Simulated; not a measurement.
# H: scans of the energy surface, part 3 of 3

This session takes H and sets out to break the symmetry and see whether a relaxation comes back.

DFT PBE, scalar-relativistic, plane waves, PAW. Earlier steps stand in the parts before.

**8. Relaxation of the disturbed structure**

Contents of input.yaml:

```yaml
crystal:
  lattice:
    - [1.7729926622, -2.8512311772, 0.0]
    - [1.7729926622, 2.8512311772, 0.0]
    - [0.0, 0.0, 6.7755532558]
  atoms:
    - { symbol: H, position: [0.5617991952, 0.3892913692, 1.1147082492] }
    - { symbol: H, position: [0.4382241559, 0.5144257061, 0.0930575422] }
    - { symbol: H, position: [0.5317701326, 0.6401271991, 0.341015858] }
    - { symbol: H, position: [0.4682065163, 0.4561557256, 0.4512183506] }
basis:
  ecutwfc: 420
kpoints:
  mp_grid: { grid: [8, 8, 4] }
hamiltonian:
  xc: pbe
scf:
  occupations: { method: gaussian, width: 0.05 }
output:
  forces: true
  stress: true
  eigenvalues: true
relax:
  adjacent_minimum: "off"
  f_tol: 0.01
  max_steps: 80
  cell: { stress_tol: 0.1 }
```

The run is started by

```sh
dft run input.yaml --threads 1 --pin off --max-ram 2560MiB --backend cpu --events-out ev --progress --plain --runs-dir out
```

The program printed:

```text
Warning: RAYON_NUM_THREADS=1 ignored (pool sized by the plan → 1); use --threads N
Engine: dft, x86_64-unknown-linux-gnu
Pseudopotentials: kind: paw
Pseudopotential: H, paw, valence charge 1, recommended cutoff 420 eV (normal), H.paw
Functional definition: PBE
  parameter kappa = 0.804
  parameter beta = 0.06672455060314922
  exchange = pbe_x(kappa = kappa, mu = beta*pi^2/3)
  correlation = pbe_c(beta = beta)
Crystal: 4 atoms, lattice volume = 68.504 Å³
Basis set: ecut = 420 eV, 1347 PW (Γ), exchange–correlation on 48×48×96 points (8 copies of the dense FFT grid, shifted against one another)
Bands: 6, of which v1, the nominal top of the filled ones, is band 2 counted from 1 (1 counted from 0)
Symmetry: 1 space group operations
Space group: P1 (ITA 1), of the structure as read, at distance tolerance 4.1e-5 Å
k-points: 132 of 256 (time reversal used)
Non-local potential: H, projectors of the file, l = 0: 2, l = 1: 1
PAW form: soft (Blöchl's): semilocal exchange-correlation on the pseudo side does not see the compensation charge
PAW one-centre angular grid: H, 110 points (default); XC on 64 Gauss nodes
Initial density: superposition of atomic densities (neutral atoms: chi_scale 0, normalization atom), corrected by the library's trained network
Initial wavefunctions: pseudopotential atomic-orbital guess
Functional: x = pbe(κ = 0.804, μ = 0.2195149727645171), c = pbe(β = 0.06672455060314922)
SCF iter   1: F=—  HF=-62.810460 eV  |F-HF|=—  |Δ(HF+E_count)|=         —  Δρ=3.27e-3  dr2=7.60e-3  ethr=1.77e-3  ⟨swp⟩=3.6  Hψ=6435  notcnv=0
preconditioner: auto → none  [insulator: Δε(μ)=6.888 eV  Ē_g=11.988 eV  σ=0.050 eV  W_gap=1.00  n_scr=2 (ndim 8)  ℏωp=9.0 eV  f_vac=0.292  D(μ)=0.00/eV (n_scr^D=0)  ε∞_Penn≈1.6]
SCF iter   2: F=—  HF=-62.809591 eV  |F-HF|=—  |Δ(HF+E_count)|=   8.70e-4  Δρ=1.27e-3  dr2=1.18e-3  ethr=1.90e-4  ⟨swp⟩=2.0  Hψ=2376  notcnv=0
SCF iter   3: F=—  HF=-62.809829 eV  |F-HF|=—  |Δ(HF+E_count)|=   2.39e-4  Δρ=2.23e-4  dr2=2.28e-5  ethr=2.96e-5  ⟨swp⟩=2.4  Hψ=1511  notcnv=0
SCF iter   4: F=—  HF=-62.809843 eV  |F-HF|=—  |Δ(HF+E_count)|=   1.40e-5  Δρ=4.67e-5  dr2=1.35e-6  ethr=5.69e-7  ⟨swp⟩=2.0  Hψ=987  notcnv=0
iter 5 did not close the SCF: its close was put off for the readings that it lacked (scf_convergence_deferred on its scf_iter line)
SCF iter   5: F=-62.809844 eV  HF=-62.809844 eV  |F-HF|=4.23e-8  |Δ(HF+E_count)|=   1.00e-6  Δρ=8.51e-6  dr2=3.27e-8  ethr=3.39e-8  ⟨swp⟩=2.3  Hψ=1053  notcnv=0
SCF iter   6: F=-62.809844 eV  HF=-62.809844 eV  |F-HF|=4.86e-10  |Δ(HF+E_count)|=   4.77e-8  Δρ=1.38e-6  dr2=7.46e-10  ethr=8.17e-10  ⟨swp⟩=2.0  Hψ=2519  notcnv=0
SCF 1 converged in 6 iterations: F = -62.809844 eV  dr2 = 7.46e-10
relax step   1: F+E_penalty+E_count = -62.80984425 eV  Δ(F+E_penalty+E_count) = +0.000e0 eV  max|allowed force component| = 3.561e0 eV/Å  Δτ_max = 0.0000 Å  P = -0.729 GPa  Ω = 68.504 Å³  (6 SCF iters, dr2 threshold 1.00e-7 eV, accepted)
Crystal: 4 atoms, lattice volume = 69.297 Å³
Basis set: ecut = 420 eV, 1361 PW (Γ), exchange–correlation on 48×48×96 points (8 copies of the dense FFT grid, shifted against one another)
Initial density: handed on by an earlier stage of this run
Initial wavefunctions: those handed on with the density
SCF iter   1: F=—  HF=-63.346591 eV  |F-HF|=—  |Δ(HF+E_count)|=         —  Δρ=2.57e-2  dr2=2.26e-1  ethr=3.10e-3  ⟨swp⟩=4.8  Hψ=7388  notcnv=0
preconditioner: auto → none  [insulator: Δε(μ)=8.727 eV  Ē_g=13.061 eV  σ=0.050 eV  W_gap=1.00  n_scr=2 (ndim 8)  ℏωp=8.9 eV  f_vac=0.280  D(μ)=0.00/eV (n_scr^D=0)  ε∞_Penn≈1.5]
SCF iter   2: F=—  HF=-63.289212 eV  |F-HF|=—  |Δ(HF+E_count)|=   5.74e-2  Δρ=1.05e-2  dr2=3.39e-2  ethr=3.10e-3  ⟨swp⟩=1.5  Hψ=1915  notcnv=0
SCF iter   3: F=—  HF=-63.283316 eV  |F-HF|=—  |Δ(HF+E_count)|=   5.90e-3  Δρ=7.34e-4  dr2=2.29e-4  ethr=8.46e-4  ⟨swp⟩=3.0  Hψ=1583  notcnv=0
SCF iter   4: F=—  HF=-63.283395 eV  |F-HF|=—  |Δ(HF+E_count)|=   7.91e-5  Δρ=2.13e-4  dr2=1.46e-5  ethr=5.73e-6  ⟨swp⟩=2.5  Hψ=1055  notcnv=0
SCF iter   5: F=-63.283396 eV  HF=-63.283396 eV  |F-HF|=7.92e-8  |Δ(HF+E_count)|=   1.13e-6  Δρ=2.71e-5  dr2=2.68e-7  ethr=1.00e-8  ⟨swp⟩=3.7  Hψ=3952  notcnv=0
SCF 2 converged in 5 iterations: F = -63.283396 eV  dr2 = 2.68e-7
relax step   2: F+E_penalty+E_count = -63.28339595 eV  Δ(F+E_penalty+E_count) = -4.736e-1 eV  max|allowed force component| = 2.598e0 eV/Å  Δτ_max = 0.1938 Å  P = +2.433 GPa  Ω = 69.297 Å³  energy of the carried Pulay correction = -5.908e-4 eV  (5 SCF iters, dr2 threshold 4.00e-7 eV, accepted)
Crystal: 4 atoms, lattice volume = 70.107 Å³
Basis set: ecut = 420 eV, 1375 PW (Γ), exchange–correlation on 48×48×96 points (8 copies of the dense FFT grid, shifted against one another)
SCF iter   1: F=—  HF=-63.495831 eV  |F-HF|=—  |Δ(HF+E_count)|=         —  Δρ=2.92e-2  dr2=3.33e-1  ethr=3.10e-3  ⟨swp⟩=5.1  Hψ=7586  notcnv=0
preconditioner: auto → none  [insulator: Δε(μ)=7.751 eV  Ē_g=12.007 eV  σ=0.050 eV  W_gap=1.00  n_scr=2 (ndim 8)  ℏωp=8.9 eV  f_vac=0.258  D(μ)=0.00/eV (n_scr^D=0)  ε∞_Penn≈1.5]
SCF iter   2: F=—  HF=-63.416915 eV  |F-HF|=—  |Δ(HF+E_count)|=   7.89e-2  Δρ=1.14e-2  dr2=3.79e-2  ethr=3.10e-3  ⟨swp⟩=2.8  Hψ=2481  notcnv=0
SCF iter   3: F=—  HF=-63.417521 eV  |F-HF|=—  |Δ(HF+E_count)|=   6.06e-4  Δρ=2.47e-3  dr2=1.61e-3  ethr=9.48e-4  ⟨swp⟩=2.0  Hψ=1312  notcnv=0
SCF iter   4: F=—  HF=-63.418271 eV  |F-HF|=—  |Δ(HF+E_count)|=   7.51e-4  Δρ=2.23e-4  dr2=4.07e-5  ethr=4.03e-5  ⟨swp⟩=2.6  Hψ=1124  notcnv=0
SCF iter   5: F=—  HF=-63.418275 eV  |F-HF|=—  |Δ(HF+E_count)|=   3.85e-6  Δρ=5.65e-5  dr2=2.35e-6  ethr=1.02e-6  ⟨swp⟩=2.5  Hψ=1052  notcnv=0
SCF iter   6: F=-63.418274 eV  HF=-63.418274 eV  |F-HF|=2.67e-8  |Δ(HF+E_count)|=   8.66e-7  Δρ=1.02e-5  dr2=6.00e-8  ethr=1.00e-8  ⟨swp⟩=5.2  Hψ=4194  notcnv=0
SCF 3 converged in 6 iterations: F = -63.418274 eV  dr2 = 6.00e-8
relax step   3: F+E_penalty+E_count = -63.41827434 eV  Δ(F+E_penalty+E_count) = -1.349e-1 eV  max|allowed force component| = 1.458e0 eV/Å  Δτ_max = 0.1941 Å  P = -0.608 GPa  Ω = 70.107 Å³  energy of the carried Pulay correction = -1.187e-3 eV  (6 SCF iters, dr2 threshold 4.00e-7 eV, accepted)
[... from here on, the SCF cycles and remarks between the steps are left out ...]
relax step   4: F+E_penalty+E_count = -63.49846774 eV  Δ(F+E_penalty+E_count) = -8.019e-2 eV  max|allowed force component| = 4.511e-1 eV/Å  Δτ_max = 0.2000 Å  P = -0.218 GPa  Ω = 69.372 Å³  energy of the carried Pulay correction = -6.460e-4 eV  (5 SCF iters, dr2 threshold 4.00e-7 eV, accepted)
relax step   5: F+E_penalty+E_count = -63.51122033 eV  Δ(F+E_penalty+E_count) = -1.275e-2 eV  max|allowed force component| = 1.364e-1 eV/Å  Δτ_max = 0.1507 Å  P = -0.047 GPa  Ω = 68.572 Å³  energy of the carried Pulay correction = -5.076e-5 eV  (5 SCF iters, dr2 threshold 4.00e-7 eV, accepted)
relax step   6: F+E_penalty+E_count = -63.51531525 eV  Δ(F+E_penalty+E_count) = -4.095e-3 eV  max|allowed force component| = 6.227e-2 eV/Å  Δτ_max = 0.0992 Å  P = +0.114 GPa  Ω = 67.439 Å³  energy of the carried Pulay correction = +8.042e-4 eV  (5 SCF iters, dr2 threshold 4.00e-7 eV, accepted)
relax step   7: F+E_penalty+E_count = -63.51726879 eV  Δ(F+E_penalty+E_count) = -1.954e-3 eV  max|allowed force component| = 4.065e-2 eV/Å  Δτ_max = 0.0738 Å  P = +0.088 GPa  Ω = 67.545 Å³  energy of the carried Pulay correction = +7.229e-4 eV  (5 SCF iters, dr2 threshold 2.42e-7 eV, accepted)
relax step   8: F+E_penalty+E_count = -63.51460527 eV  Δ(F+E_penalty+E_count) = +2.664e-3 eV  max|allowed force component| = 3.890e-1 eV/Å  Δτ_max = 0.1950 Å  P = -0.422 GPa  Ω = 67.807 Å³  energy of the carried Pulay correction = +5.247e-4 eV  (7 SCF iters, dr2 threshold 1.03e-7 eV, rejected (line search))
relax step   9: F+E_penalty+E_count = -63.51786645 eV  Δ(F+E_penalty+E_count) = -5.977e-4 eV  max|allowed force component| = 1.373e-1 eV/Å  Δτ_max = 0.0952 Å  P = +0.053 GPa  Ω = 68.298 Å³  energy of the carried Pulay correction = +1.542e-4 eV  (7 SCF iters, accepted)
relax step  10: F+E_penalty+E_count = -63.47403793 eV  Δ(F+E_penalty+E_count) = +4.383e-2 eV  max|allowed force component| = 1.094e0 eV/Å  Δτ_max = 0.0979 Å  P = -0.039 GPa  Ω = 68.414 Å³  energy of the carried Pulay correction = +6.740e-5 eV  (5 SCF iters, dr2 threshold 4.00e-7 eV, rejected (line search))
relax step  11: F+E_penalty+E_count = -63.51901356 eV  Δ(F+E_penalty+E_count) = -1.147e-3 eV  max|allowed force component| = 5.432e-3 eV/Å  Δτ_max = 0.0487 Å  P = +0.007 GPa  Ω = 68.834 Å³  energy of the carried Pulay correction = -2.470e-4 eV  (7 SCF iters, accepted)
relax step  12: F+E_penalty+E_count = -63.51898009 eV  Δ(F+E_penalty+E_count) = +3.347e-5 eV  max|allowed force component| = 8.510e-2 eV/Å  Δτ_max = 0.0477 Å  P = -0.070 GPa  Ω = 69.133 Å³  energy of the carried Pulay correction = -4.690e-4 eV  (6 SCF iters, accepted)
relax step  13: F+E_penalty+E_count = -63.51913309 eV  Δ(F+E_penalty+E_count) = -1.530e-4 eV  max|allowed force component| = 2.989e-2 eV/Å  Δτ_max = 0.0076 Å  P = -0.042 GPa  Ω = 69.149 Å³  energy of the carried Pulay correction = -4.810e-4 eV  (4 SCF iters, dr2 threshold 4.00e-7 eV, accepted)
relax step  14: F+E_penalty+E_count = -63.51927256 eV  Δ(F+E_penalty+E_count) = -1.395e-4 eV  max|allowed force component| = 1.604e-3 eV/Å  Δτ_max = 0.0170 Å  P = -0.002 GPa  Ω = 69.144 Å³  energy of the carried Pulay correction = -4.777e-4 eV  (5 SCF iters, dr2 threshold 5.58e-8 eV, accepted)
relax step  15: F+E_penalty+E_count = -63.51928020 eV  Δ(F+E_penalty+E_count) = -7.636e-6 eV  max|allowed force component| = 2.275e-2 eV/Å  Δτ_max = 0.0412 Å  P = -0.025 GPa  Ω = 69.260 Å³  energy of the carried Pulay correction = -5.637e-4 eV  (7 SCF iters, accepted)
relax step  16: F+E_penalty+E_count = -63.51935785 eV  Δ(F+E_penalty+E_count) = -7.765e-5 eV  max|allowed force component| = 7.039e-3 eV/Å  Δτ_max = 0.0067 Å  P = +0.000 GPa  Ω = 69.204 Å³  energy of the carried Pulay correction = -5.220e-4 eV  (4 SCF iters, dr2 threshold 3.24e-8 eV, accepted)
relax step  17: F+E_penalty+E_count = -63.51942539 eV  Δ(F+E_penalty+E_count) = -6.754e-5 eV  max|allowed force component| = 5.437e-3 eV/Å  Δτ_max = 0.0106 Å  P = +0.004 GPa  Ω = 69.156 Å³  energy of the carried Pulay correction = -4.863e-4 eV  (6 SCF iters, accepted)
Initial wavefunctions: pseudopotential atomic-orbital guess (no wavefunctions were taken with the density)
iter 1 solved again at ethr=1.32e-7 eV; its pass at ethr=3.10e-3 eV (dr2=5.28e-6 eV) is discarded
SCF iter   1: F=—  HF=-63.518869 eV  |F-HF|=—  |Δ(HF+E_count)|=         —  Δρ=1.36e-4  dr2=4.80e-7  ethr=1.32e-7  ⟨swp⟩=2.0  Hψ=8629  notcnv=0
preconditioner: auto → none  [insulator: Δε(μ)=8.803 eV  Ē_g=12.384 eV  σ=0.050 eV  W_gap=1.00  n_scr=2 (ndim 8)  ℏωp=8.9 eV  f_vac=0.181  D(μ)=0.00/eV (n_scr^D=0)  ε∞_Penn≈1.5]
SCF iter   2: F=—  HF=-63.519628 eV  |F-HF|=—  |Δ(HF+E_count)|=   7.58e-4  Δρ=6.87e-5  dr2=1.33e-7  ethr=1.20e-8  ⟨swp⟩=2.0  Hψ=1535  notcnv=0
SCF iter   3: F=—  HF=-63.519999 eV  |F-HF|=—  |Δ(HF+E_count)|=   3.72e-4  Δρ=1.77e-5  dr2=9.86e-9  ethr=3.32e-9  ⟨swp⟩=2.0  Hψ=1381  notcnv=0
SCF iter   4: F=—  HF=-63.520032 eV  |F-HF|=—  |Δ(HF+E_count)|=   3.22e-5  Δρ=1.20e-6  dr2=4.31e-10  ethr=2.46e-10  ⟨swp⟩=2.0  Hψ=1056  notcnv=0
SCF iter   5: F=-63.520032 eV  HF=-63.520032 eV  |F-HF|=3.07e-11  |Δ(HF+E_count)|=   5.69e-8  Δρ=1.68e-7  dr2=1.93e-11  ethr=4.00e-12  ⟨swp⟩=4.3  Hψ=2411  notcnv=0
SCF 18 converged in 5 iterations: F = -63.520032 eV  dr2 = 1.93e-11
relax step  18: F+E_penalty+E_count = -63.52003165 eV  Δ(F+E_penalty+E_count) = -6.063e-4 eV  max|allowed force component| = 5.039e-3 eV/Å  Δτ_max = 0.0000 Å  P = +0.022 GPa  Ω = 69.156 Å³  stress off target by 4.31e-2 GPa  SCF on the basis re-selected at this cell (its energy is not comparable with the rows above)  (5 SCF iters)
basis re-selected at this cell: Δ(F+E_penalty+E_count) = -6.063e-4 eV, ΔP = +0.018 GPa vs the last step (what re-selecting the basis moved, of the pressure what is left beyond the Pulay correction that the steps carried, after the strain that the cell walked since its last selection, with what the two solves' SCF thresholds leave and, on support functions, any second-order correction that the steps lacked; it is no measure of the basis error at this ecutwfc). This SCF's stress stands 4.31e-2 GPa from its target on what of the cell is left free (relax.cell.stress_tol is 1.00e-1 GPa) and its largest allowed force component is 5.04e-3 eV/Å (relax.f_tol is 1.00e-2 eV/Å): within both
SCF converged after 5 iterations
Free energy (F): -63.520032 eV
Harris-Foulkes:  -63.520032 eV  (|F-HF|=3.07e-11)
Internal energy: -63.520032 eV  (E = F + TS)
E sigma→0 (E₀):  -63.520032 eV
Fermi energy:    -4.415930 eV
--- Per-component energies (eV) ---
  E_band       = -37.184260
  E_kinetic    = 53.562605
  E_local      = -100.857853  (includes V_loc(G=0)·N_el)
  E_nonlocal   = 6.755712
  E_hartree    = 25.639861
  E_xc         = -35.110661
  E_vxc        = -45.098032  (∫ρ·V_xc dr)
  E_paw        = -2.280245  (= ΣΔE_a)
  E_vpaw       = -2.821430  (= ΣTr[D̂ρ^β])
  E_aug_tail   = -0.005018  (compensation charges beyond the density's cutoff)
  E_ewald      = -11.224434
  E_smearing   = -0.000000  (= −TS)
  E_closure    = 0.000000  (closes the sum)
  Σ components = -63.520032   (vs F -63.520032, Δ=0.00e0)
--- Forces (eV/Å), atoms counted from 1 ---
  atom   1  H     -0.00026197    -0.00289680     0.00221943
  atom   2  H      0.00081082     0.00381717    -0.00171022
  atom   3  H      0.00449082     0.00319637    -0.00464557
  atom   4  H     -0.00503856    -0.00411775     0.00413719
  max |Σ_I F_I| component: 1.10e-6 eV/Å
--- Stress (GPa, compression-positive) ---
        0.018139      -0.001803      -0.008038
       -0.001803       0.040175      -0.010022
       -0.008038      -0.010021       0.008169
  P = ⅓ Tr σ = 0.0222 GPa (0.222 kbar)
--- Band table (eV; the first three rows and the last of 132) ---
  k-point 0: bands = ["-10.1006", "-9.5585", "-0.0041", "2.7678", "6.0942", "6.7018"]
  k-point 1: bands = ["-10.0293", "-9.6462", "0.3449", "2.2850", "6.1294", "6.5698"]
  k-point 2: bands = ["-9.8642", "-9.8276", "1.2329", "1.2669", "6.2023", "6.4282"]
  k-point 131: bands = ["-9.0557", "-8.9866", "0.8100", "1.7119", "4.5422", "5.2435"]
--- Relaxed structure (17 steps of the walk, 15 accepted, 1 SCFs on fresh bases) ---
  F+E_penalty+E_count = -63.52003165 eV   max|allowed force component| = 5.039e-3 eV/Å   (the final SCF, on the basis selected at the relaxed cell)
  cell:  # Å, volume = 69.1559 Å³
    - [1.794486308469409, -2.903901133828725, -0.008541028873165182]
    - [1.7527036975241368, 2.877919283179114, 0.002611042077661546]
    - [-0.011330825613589971, 0.013250670665363305, 6.744289821265548]
  atoms:
    - { symbol: H, position: [0.5451333590097872, 0.35322247027667886, 1.0317953380128273] }
    - { symbol: H, position: [0.44939804863560473, 0.46505117665611045, -0.03533391865599048] }
    - { symbol: H, position: [0.5454732215809814, 0.6882429852390323, 0.4669662737406577] }
    - { symbol: H, position: [0.45999537077362634, 0.49348336782817853, 0.5365723069025057] }
```

It took 55 s on 1 thread of Intel Xeon 6975P-C (Granite Rapids), shared host; peak memory 0.44 GiB.

Step by step:

| step | energy from step 1 (eV/cell) | largest force component (eV/Å) | pressure (GPa) | volume (Å³) |
| --- | --- | --- | --- | --- |
| 1 | 0.0000 | 3.5612 | -0.73 | 68.50 |
| 2 | -0.4736 | 2.5981 | 2.43 | 69.30 |
| 3 | -0.6084 | 1.4585 | -0.61 | 70.11 |
| 4 | -0.6886 | 0.4511 | -0.22 | 69.37 |
| 5 | -0.7014 | 0.1364 | -0.05 | 68.57 |
| 6 | -0.7055 | 0.0623 | 0.11 | 67.44 |
| 7 | -0.7074 | 0.0406 | 0.09 | 67.55 |
| 8 | -0.7048 | 0.3890 | -0.42 | 67.81 |
| 9 | -0.7080 | 0.1373 | 0.05 | 68.30 |
| 10 | -0.6642 | 1.0943 | -0.04 | 68.41 |
| 11 | -0.7092 | 0.0054 | 0.01 | 68.83 |
| 12 | -0.7091 | 0.0851 | -0.07 | 69.13 |
| 13 | -0.7093 | 0.0299 | -0.04 | 69.15 |
| 14 | -0.7094 | 0.0016 | 0.00 | 69.14 |
| 15 | -0.7094 | 0.0228 | -0.03 | 69.26 |
| 16 | -0.7095 | 0.0070 | 0.00 | 69.20 |
| 17 | -0.7096 | 0.0054 | 0.00 | 69.16 |
| 18 | -0.7102 | 0.0050 | 0.02 | 69.16 |

Step 1 is the start. Step 18 repeats the geometry before it on a plane-wave basis chosen anew for that cell, so its energy need not be comparable with the rows above. Steps 8, 10 were tried and not accepted.

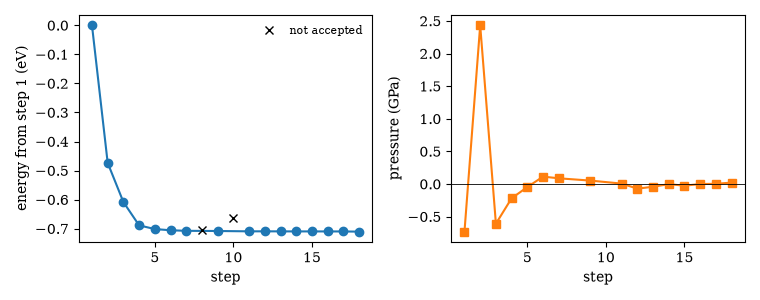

Energy and pressure along the relaxation.

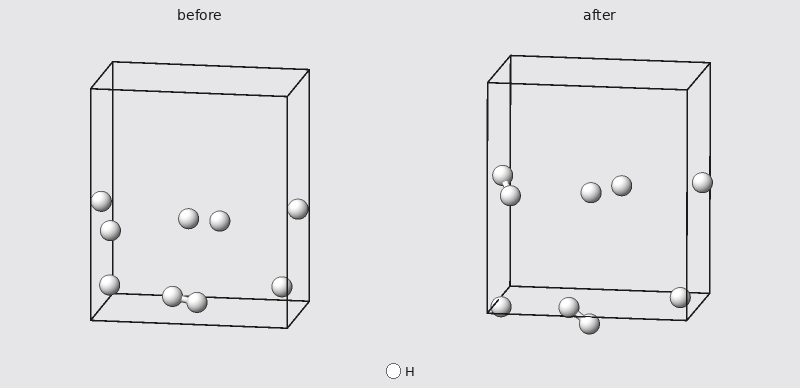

The structure before (left) and after (right) the relaxation, drawn at the same scale.

|  | before | after | change |
| --- | --- | --- | --- |
| a (Å) | 3.358 | 3.414 | +1.7 % |
| b (Å) | 3.358 | 3.370 | +0.4 % |
| c (Å) | 6.776 | 6.744 | -0.5 % |
| α (°) | 90.00 | 89.91 | -0.1 % |
| β (°) | 90.00 | 90.29 | +0.3 % |
| γ (°) | 116.25 | 116.94 | +0.6 % |
| volume (Å³/atom) | 17.13 | 17.29 | +1.0 % |
| shortest distance (Å) | 0.724 | 0.750 | +3.6 % |
| space group (0.01 Å) | P1 | P1 | same |

**9. Summary of results**

The summary covers parts 1 to 3. Changes of volume or cell count from the first structure of part 1.

| quantity | value |
| --- | --- |
| cost of the disturbance (symmetry broken, then relaxed, step 3) | 492.7 meV/atom |
| end of the relaxation, from the reference (symmetry broken, then relaxed, step 3) | -0.5 meV/atom |
| final space group (symmetry broken, then relaxed, step 3) | P1 (tolerance 0.05 Å; reference Cmcm) |
| volume change (symmetry broken, then relaxed, step 3) | +3.51 % |
| cost of the disturbance (test of stability by relaxation, step 6) | 177.2 meV/atom |
| end of the relaxation, from the reference (test of stability by relaxation, step 6) | -0.3 meV/atom |
| final space group (test of stability by relaxation, step 6) | P1 (tolerance 0.05 Å; reference Cmcm) |
| volume change (test of stability by relaxation, step 6) | +0.95 % |

In words: Symmetry broken, then relaxed, step 3: it ends within 1.5 meV/atom of the reference, but with atoms at other places. Test of stability by relaxation, step 6: it ends within 1.5 meV/atom of the reference, but with atoms at other places.
